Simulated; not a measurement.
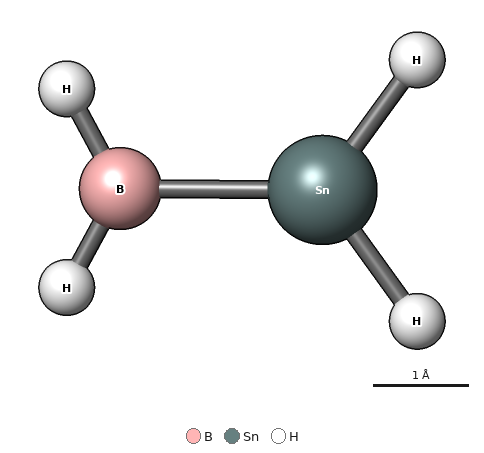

Fig. 1: The structure as given in the input (ball-and-stick view, seen at a tilt). Sticks mark near contacts. Bond lengths as drawn: B–H 1.19 Å, B–Sn 2.15 Å and H–Sn 1.71 Å.

Single-point calculation of SnBH₄

The run: single-point calculation of SnBH₄, multiplicity 2. Method and program: UHF-CCSD(T), frozen core/def2-TZVPP.

The geometry comes from this level: PBE0-D4/def2-TZVP.

Input
```yaml
crystal:
  periodic: [false, false, false]
  atoms:
    - {symbol: B, position_ang: [0.083287, -1.205978, 0.167686]}
    - {symbol: Sn, position_ang: [-0.063382, 0.917747, -0.127609]}
    - {symbol: H, position_ang: [-0.162922, -1.649426, 1.245978]}
    - {symbol: H, position_ang: [0.407233, -1.888147, -0.754098]}
    - {symbol: H, position_ang: [0.243090, 1.755809, -1.582152]}
    - {symbol: H, position_ang: [-0.507304, 2.069996, 1.050195]}
basis:
  gaussian: {orbitals: def2-TZVPP}
magnetization: {spin_polarized: true, initial_magnetization: 1}
correlation: {method: ccsd_t}
scf: {omitted_lower_state_checks: [cluster_reference]}
```

Launch command:
```bash
dft run in.yaml --threads 2 --pin off --events-out ev --progress --plain --max-ram 4352MiB
```

The program's output
```
Functional definition: HF
  name "HF"
  cite "Fock, Z. Phys. 61, 126 (1930) doi:10.1007/BF01340294"
  parent pbe
  exchange = exact_x
  correlation = 0
these checks for a lower state are left out or cut short: cluster_reference
958 factors; integrals over basis functions are off by at most 9.3e-4 eV
mean field evaluation 1: about -6537.5942 eV, gradient 1.2e1 eV
mean field evaluation 2: about -6537.5960 eV, gradient 1.2e1 eV
mean field evaluation 4: about -6538.8868 eV, gradient 1.8e0 eV
mean field evaluation 8: about -6538.9728 eV, gradient 2.6e-1 eV
mean field -6538.97711460 eV, -240.3029766836 hartree, gradient 2.1e-6 eV, S^2 0.763953; 0 other end points of the search recorded, 0 dependent functions left out
5 core orbitals not correlated: weight in the atoms' cores, before any rotation towards them, 1.000 or more for the frozen orbitals, at most 0.000 for the correlated occupied ones
reference -6538.97711460 eV, -240.3029766836 hartree; 11, 10 occupied and 121, 122 virtual orbitals, 958 factors
second order -11.58942785 eV of doubles, -0.00000000 eV of singles
cycle   1  -11.79908580 eV  change   -2.1e-1 eV  update   8.6e-2
cycle   2  -12.17158485 eV  change   -3.7e-1 eV  update   2.8e-2
cycle   3  -12.21699789 eV  change   -4.5e-2 eV  update   1.4e-2
cycle   4  -12.21159109 eV  change    5.4e-3 eV  update   5.9e-3
cycle   5  -12.21234053 eV  change   -7.5e-4 eV  update   3.1e-3
cycle   6  -12.21265847 eV  change   -3.2e-4 eV  update   1.3e-3
cycle   7  -12.21285264 eV  change   -1.9e-4 eV  update   4.1e-4
cycle   8  -12.21302555 eV  change   -1.7e-4 eV  update   1.5e-4
cycle   9  -12.21300533 eV  change    2.0e-5 eV  update   5.0e-5
cycle  10  -12.21297884 eV  change    2.6e-5 eV  update   1.8e-5
cycle  11  -12.21298597 eV  change   -7.1e-6 eV  update   5.7e-6
```

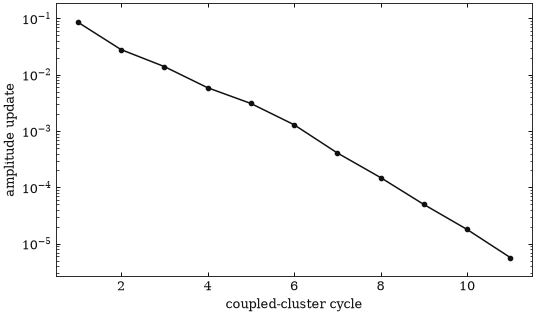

Fig. 2: Convergence of the coupled-cluster equations: amplitude update against the coupled-cluster cycle. The residual falls at every step.

```
perturbative correction -0.35864879 eV, -0.0131800998 hartree
Total energy: -6551.54874936 eV, -240.7649757397 hartree
Checks for a lower state left out: cluster_reference
```

Summary

| quantity | value |
| --- | --- |
| outcome | converged |
| total energy | −6551.5487 eV |
| mean-field energy | −6538.9771 eV |
| CCSD correlation | −12.2130 eV |
| (T) correction | −0.3586 eV |
| T1 diagnostic | 0.017 |
| ⟨S²⟩ | 0.764 |
| SCF solution under orbital rotations | stable |
| hardware | 2 threads of Intel Xeon @ 2.50GHz, 11 GiB of memory available, shared host |
| wall time | 22 s (CPU time 41 s) |
| peak memory | 1.3 GiB |
